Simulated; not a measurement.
# MnPt3: convergence and cost, part 4 of 4

This session on MnPt3 sets out to see how the mixing preconditioner moves the results.

DFT PBEsol, scalar-relativistic, plane waves, PAW. Earlier steps stand in the parts before.

### Step 6. Mixing preconditioner: resta

Contents of input.yaml:

```yaml
crystal:
  lattice:
    - [3.897, 0.0, 0.0]
    - [0.0, 3.897, 0.0]
    - [0.0, 0.0, 3.897]
  atoms:
    - { symbol: Mn, position: [0.0, 0.0, 0.0], spin: 4.11 }
    - { symbol: Pt, position: [0.0, 0.5, 0.5], spin: 0.16 }
    - { symbol: Pt, position: [0.5, 0.0, 0.5], spin: 0.16 }
    - { symbol: Pt, position: [0.5, 0.5, 0.0], spin: 0.16 }
basis:
  ecutwfc: 420
kpoints:
  mp_grid: { grid: [12, 12, 12] }
hamiltonian:
  xc: pbesol
scf:
  occupations: { method: gaussian, width: 0.1 }
  mixing: { preconditioner: resta, eps_inf: 10 }
  max_iter: 120
  lower_state_search: "off"
  initial_density: { chi_scale: 0, normalization: atom }
output:
  forces: true
  stress: true
  eigenvalues: true
  populations: true
magnetization:
  spin_polarized: true
```

Started as:

```console
dft run input.yaml --threads 1 --pin off --max-ram 2560MiB --backend cpu --events-out ev --progress --plain --runs-dir out
```

Standard output:

```text
Warning: RAYON_NUM_THREADS=1 ignored (pool sized by the plan → 1); use --threads N
Engine: dft, x86_64-unknown-linux-gnu
Pseudopotentials: kind: paw
Pseudopotential: Mn, paw, valence charge 15, recommended cutoff 420 eV (normal), Mn.paw
Pseudopotential: Pt, paw, valence charge 18, recommended cutoff 420 eV (normal), Pt.paw
Functional definition: PBEsol
  exchange = pbesol_x
  correlation = pbesol_c
Crystal: 4 atoms, lattice volume = 59.182 Å³
Basis set: ecut = 420 eV, 1189 PW (Γ), exchange–correlation on 54×54×54 points (8 copies of the dense FFT grid, shifted against one another)
Bands: 45, of which v1, the nominal top of the filled ones, is band 35 counted from 1 (34 counted from 0)
Symmetry: 48 space group operations
Space group: Pm-3m (ITA 221), of the structure as read, at distance tolerance 3.9e-5 Å
Magnetic group: BNS 221.92 (UNI 1594), of the structure as read, at distance tolerance 3.9e-5 Å
k-points: 84 of 1728
Non-local potential: Mn, projectors of the file, l = 0: 3, l = 1: 2, l = 2: 3, l = 3: 1
Non-local potential: Pt, projectors of the file, l = 0: 3, l = 1: 2, l = 2: 2, l = 3: 1
PAW form: soft (Blöchl's): semilocal exchange-correlation on the pseudo side does not see the compensation charge
PAW frozen core: Mn, regenerated for the run's functional, and the local potential with it (the file was generated under x = pbe(κ = 0.804, μ = 0.2195149727645171), c = pbe(β = 0.06672455060314922))
PAW frozen core: Pt, regenerated for the run's functional, and the local potential with it (the file was generated under x = pbe(κ = 0.804, μ = 0.2195149727645171), c = pbe(β = 0.06672455060314922))
PAW one-centre angular grid: Mn, 590 points (default); XC on 64 Gauss nodes
PAW one-centre angular grid: Pt, 590 points (default); XC on 64 Gauss nodes
Initial density: superposition of atomic densities (neutral atoms: chi_scale 0, normalization atom)
Starting moments: Σ|m| = 4.59 μB on 4 of 4 sites
Initial wavefunctions: pseudopotential atomic-orbital guess
Functional: x = pbesol(κ = 0.804, μ = 0.12345679012345678), c = pbesol(β = 0.046)
spin=Collinear: Resta preconditioning applied to the charge; magnetization (m = ρ↑ − ρ↓) channel mixes plain (no charge-response kernel on spin).
SCF iter   1: F=—  HF=-41024.735142 eV  |F-HF|=—  |Δ(HF+E_count)|=         —  Δρ=1.55e-1 (↑7.08e-2 ↓1.55e-1)  dr2=4.03e1  dr2_m=1.67e0  M=3.488 μB ∫|m|=3.532 μB  β_m=0.30  ethr=3.10e-3  ⟨swp⟩=5.4  Hψ=24283  notcnv=0  defer=111
SCF iter   2: F=—  HF=-41023.229597 eV  |F-HF|=—  |Δ(HF+E_count)|=    1.51e0  Δρ=1.37e-1 (↑1.37e-1 ↓5.28e-2)  dr2=2.04e1  dr2_m=1.17e0  M=3.110 μB ∫|m|=3.239 μB  β_m=0.30  ethr=3.10e-3  ⟨swp⟩=3.2  Hψ=15083  notcnv=0  defer=543
SCF iter   3: F=—  HF=-41021.646627 eV  |F-HF|=—  |Δ(HF+E_count)|=    1.58e0  Δρ=2.99e-2 (↑2.64e-2 ↓2.99e-2)  dr2=1.47e0  dr2_m=1.23e-1  M=4.128 μB ∫|m|=4.214 μB  β_m=1.00  ethr=3.10e-3  ⟨swp⟩=2.8  Hψ=14206  notcnv=0  defer=603
SCF iter   4: F=—  HF=-41021.352410 eV  |F-HF|=—  |Δ(HF+E_count)|=   2.94e-1  Δρ=1.39e-2 (↑1.39e-2 ↓9.00e-3)  dr2=5.17e-2  dr2_m=4.41e-2  M=4.189 μB ∫|m|=4.351 μB  β_m=0.30  ethr=2.13e-3  ⟨swp⟩=2.2  Hψ=12112  notcnv=0  defer=608
SCF iter   5: F=—  HF=-41021.403644 eV  |F-HF|=—  |Δ(HF+E_count)|=   5.12e-2  Δρ=9.74e-3 (↑4.09e-3 ↓9.74e-3)  dr2=4.09e-2  dr2_m=1.92e-2  M=4.168 μB ∫|m|=4.337 μB  β_m=0.30  ethr=7.50e-5  ⟨swp⟩=2.0  Hψ=12181  notcnv=0  defer=630
Mixer restart at iter 5: flushing history
spin-set hold released at iteration 5 (site moments contracting): the magnetisation degrees of freedom join the quasi-Newton model from the next iteration; the mixer history was flushed
SCF iter   6: F=—  HF=-41021.426934 eV  |F-HF|=—  |Δ(HF+E_count)|=   2.33e-2  Δρ=7.40e-3 (↑7.40e-3 ↓5.48e-3)  dr2=7.86e-3  dr2_m=1.86e-2  M=4.195 μB ∫|m|=4.371 μB  β_m=0.58  ethr=5.93e-5  ⟨swp⟩=2.0  Hψ=8606  notcnv=0  defer=630
SCF iter   7: F=—  HF=-41021.450191 eV  |F-HF|=—  |Δ(HF+E_count)|=   2.33e-2  Δρ=5.21e-3 (↑1.76e-3 ↓5.21e-3)  dr2=1.30e-2  dr2_m=5.56e-3  M=4.191 μB ∫|m|=4.379 μB  β_m=0.79  ethr=1.14e-5  ⟨swp⟩=2.0  Hψ=12325  notcnv=0  defer=630
SCF iter   8: F=—  HF=-41021.455534 eV  |F-HF|=—  |Δ(HF+E_count)|=   5.34e-3  Δρ=5.13e-4 (↑5.13e-4 ↓2.80e-4)  dr2=7.77e-5  dr2_m=6.30e-5  M=4.201 μB ∫|m|=4.405 μB  β_m=0.89  ethr=1.14e-5  ⟨swp⟩=1.5  Hψ=8463  notcnv=0  defer=630
SCF iter   9: F=—  HF=-41021.455612 eV  |F-HF|=—  |Δ(HF+E_count)|=   7.88e-5  Δρ=9.72e-5 (↑9.55e-5 ↓9.72e-5)  dr2=5.13e-6  dr2_m=3.99e-6  M=4.196 μB ∫|m|=4.401 μB  β_m=0.95  ethr=1.13e-7  ⟨swp⟩=2.0  Hψ=12261  notcnv=0  defer=625
SCF iter  10: F=—  HF=-41021.455614 eV  |F-HF|=—  |Δ(HF+E_count)|=   1.96e-6  Δρ=3.83e-5 (↑2.24e-5 ↓3.83e-5)  dr2=4.98e-7  dr2_m=4.23e-7  M=4.195 μB ∫|m|=4.400 μB  β_m=0.97  ethr=7.44e-9  ⟨swp⟩=2.0  Hψ=10195  notcnv=0  defer=625
SCF iter  11: F=—  HF=-41021.455615 eV  |F-HF|=—  |Δ(HF+E_count)|=   2.46e-7  Δρ=3.15e-5 (↑3.15e-5 ↓1.41e-5)  dr2=7.52e-7  dr2_m=1.25e-7  M=4.194 μB ∫|m|=4.399 μB  β_m=0.95  ethr=1.45e-10  ⟨swp⟩=9.6  Hψ=36151  notcnv=0
SCF iter  12: F=-41021.455615 eV  HF=-41021.455615 eV  |F-HF|=3.16e-8  |Δ(HF+E_count)|=   6.27e-8  Δρ=5.80e-6 (↑5.80e-6 ↓5.39e-6)  dr2=3.92e-8  dr2_m=8.15e-9  M=4.194 μB ∫|m|=4.399 μB  ethr=1.45e-10  ⟨swp⟩=3.3  Hψ=26508  notcnv=0
SCF 1 converged in 12 iterations: F = -41021.455615 eV  dr2 = 3.92e-8
SCF converged after 12 iterations
Magnetization: 4.1938 μB (36.5969 up, 32.4031 down)
Absolute magnetization: 4.4009 μB (∫|ρ↑−ρ↓|, with the PAW one-centre terms)
Spin contamination: 0.2153 ħ² per cell (⟨S²⟩ above its minimum at these occupations)
Per-site moments (μB) at R_I (Å): [(3.7343559973630085, 1.1366829895921402), (0.14522112822857355, 1.1366829895921402), (0.14522112822857328, 1.1366829895921402), (0.14522112822857391, 1.1366829895921402)]
Free energy (F): -41021.455615 eV
Harris-Foulkes:  -41021.455615 eV  (|F-HF|=3.16e-8)
Internal energy: -41021.440164 eV  (E = F + TS)
E sigma→0 (E₀):  -41021.447889 eV
Entropy (-TS):   -0.015450 eV (-3.863 meV/atom)
Fermi energy:    21.340745 eV
--- Per-component energies (eV) ---
  E_band       = -636.672897
  E_kinetic    = 2215.029837
  E_local      = -6253.636976  (includes V_loc(G=0)·N_el)
  E_nonlocal   = 855.643103
  E_hartree    = 2386.717123
  E_xc         = -893.666792
  E_vxc        = -1051.992476  (∫ρ·V_xc dr)
  E_paw        = -29222.225765  (= ΣΔE_a)
  E_vpaw       = -1175.153577  (= ΣTr[D̂ρ^β])
  E_aug_tail   = 0.000526  (compensation charges beyond the density's cutoff)
  E_ewald      = -10110.331814
  E_core_change = 1.030594  (= ΣΔE_core)
  E_smearing   = -0.015450  (= −TS)
  E_closure    = 0.000000  (closes the sum)
  Σ components = -41021.455615   (vs F -41021.455615, Δ=0.00e0)
--- Forces (eV/Å), atoms counted from 1 ---
  atom   1  Mn     0.00000000     0.00000000     0.00000000
  atom   2  Pt     0.00000000     0.00000000    -0.00000000
  atom   3  Pt     0.00000000    -0.00000000     0.00000000
  atom   4  Pt    -0.00000000    -0.00000000     0.00000000
  max |Σ_I F_I| component: 7.61e-29 eV/Å
--- Stress (GPa, compression-positive) ---
       -4.428674       0.000000       0.000000
        0.000000      -4.428674       0.000000
        0.000000       0.000000      -4.428674
  P = ⅓ Tr σ = -4.4287 GPa (-44.287 kbar)
--- Band table (eV; the first three rows and the last of 168) ---
  k-point 0 ↑: bands = ["-77.2111", "-77.1747", "-77.1747", "-59.3588", "-31.5694", "-31.5694", "-31.5694", "-31.3295", "-31.3295", "-31.3295", "-31.2272", "-31.2272", "-31.2272", "-28.2185", "-28.2185", "-28.2185", "11.4913", "14.3213", "14.9350", "14.9350", "15.1432", "15.1432", "15.1432", "17.9897", "17.9897", "17.9897", "19.7562", "19.7562", "20.9776", "20.9776", "21.1797", "21.1797", "21.1797", "21.4556", "21.9172", "21.9172", "21.9172", "23.0447", "23.0447", "23.0447", "29.7177", "29.7177", "31.4837", "32.3179", "32.3179"]
  k-point 1 ↑: bands = ["-77.2106", "-77.1753", "-77.1747", "-59.3588", "-31.5661", "-31.5661", "-31.5638", "-31.3304", "-31.3304", "-31.3297", "-31.2331", "-31.2295", "-31.2295", "-28.2190", "-28.2186", "-28.2186", "11.5821", "14.3802", "14.9625", "15.0075", "15.1766", "15.1967", "15.1967", "17.9369", "18.0264", "18.0264", "19.7024", "19.7756", "20.8896", "20.8896", "20.8908", "20.9433", "21.1787", "21.3748", "21.5578", "21.5578", "21.9174", "22.6037", "23.6467", "23.6467", "29.6618", "29.9012", "31.5930", "32.3743", "32.3743"]
  k-point 2 ↑: bands = ["-77.2090", "-77.1768", "-77.1747", "-59.3588", "-31.5567", "-31.5567", "-31.5474", "-31.3333", "-31.3333", "-31.3303", "-31.2506", "-31.2359", "-31.2359", "-28.2203", "-28.2191", "-28.2191", "11.8499", "14.5479", "15.0363", "15.2184", "15.2742", "15.3562", "15.3562", "17.7867", "18.1342", "18.1342", "19.5449", "19.8321", "20.1514", "20.1514", "20.6462", "20.8180", "21.1581", "21.1581", "21.1651", "21.1762", "21.5847", "21.9181", "24.6666", "24.6666", "29.5074", "29.8141", "32.2898", "32.2898", "32.5672"]
  k-point 83 ↓: bands = ["-77.0888", "-77.0888", "-77.0888", "-55.3232", "-31.5954", "-31.3854", "-31.3854", "-31.3854", "-31.1602", "-31.1602", "-31.0909", "-31.0909", "-31.0909", "-24.2622", "-24.2622", "-24.2622", "14.6496", "14.6496", "14.6496", "14.8361", "17.5530", "17.5530", "17.5530", "18.5682", "18.5682", "18.5682", "19.3289", "19.3289", "20.8951", "20.9781", "20.9781", "20.9781", "21.5938", "21.5938", "21.5938", "23.2941", "23.2941", "23.2941", "23.6859", "23.6859", "27.2944", "27.2944", "27.2944", "29.6522", "36.1003"]
--- Löwdin populations: 4 sites ---
  site symbol       q [e]    m [muB]
     0     Mn     14.4669     3.8383
     1     Pt     17.9534     0.1383
     2     Pt     17.9534     0.1383
     3     Pt     17.9534     0.1383
  spilling = 0.009753 (of n_electrons = 69.000000)
```

Run time: 27 s. Hardware: 1 thread of Intel Xeon Platinum 8124M at 3.00GHz (Skylake/Cascade Lake), shared host; peak memory 0.58 GiB.

Result: -10255.3620 eV/atom at zero smearing, pressure -4.43 GPa and no gap on the mesh. Site moments in spheres: Mn +3.73, Pt +0.15 (×3) μB; cell moment 4.19 μB.

### Step 7. Summary: the mixing preconditioner

All start from plain superposed atomic densities.

| mixing preconditioner | converged | SCF cycles | energy above the lowest (meV/atom) | CPU time |
| --- | --- | --- | --- | --- |
| none | yes | 17 | 0.00 | 34 s |
| kerker | yes | 12 | 0.00 | 27 s |
| kerker-dos | yes | 15 | 0.00 | 30 s |
| resta | yes | 12 | 0.00 | 27 s |

Times: CPU seconds on a shared machine, a rough guide.

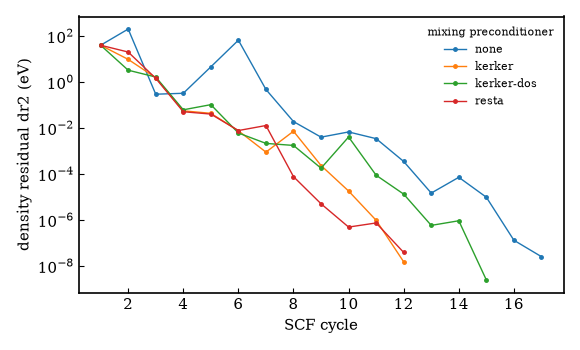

Density residual by cycle (the first 60 at most).

### Step 8. Summary of results

The summary covers parts 1 to 4.

```
                            quantity                     value
fewest cycles, mixing preconditioner  12 with kerker and resta
```

For the mixing preconditioner, the fewest cycles, 12, come with kerker and resta; the most, 17, with none. All converged runs end on the same energy: here the setting changes the path, not the answer. Spin-orbit coupling is left out for Pt.
